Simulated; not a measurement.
# Al on the Ga site in AlGaN₂: how the atoms around it move

Al on the Ga site in AlGaN₂, a crystal with space group P3m1: charge state −1, in a supercell of 72 atoms whose total spin moment was set to 1 μB. The atoms were relaxed with PBEsol.

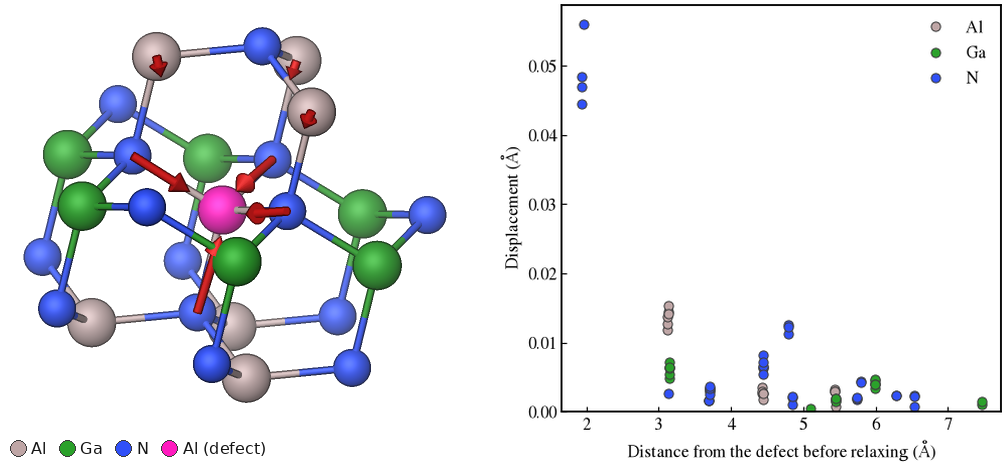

Left: the surroundings of the defect before relaxing, with arrows 27 times as long as the displacements. Right: how far each other atom moves.

The nearest neighbours of the Al atom are four N. Their distance from it shrinks from 1.94 to 1.89 Å on average. The largest displacement of another atom is 0.06 Å; beyond 4.7 Å, half the shortest distance between a defect and its periodic image, no atom moves by more than 0.02 Å.

Cost of the run (relaxation of atoms, PBEsol, spin-polarised, Al19Ga17N36, 72 atoms, charge -1, k-mesh 1×1×1, cutoff 420 eV): 92 s of wall time on 4 threads of Arm Neoverse V2, shared host.
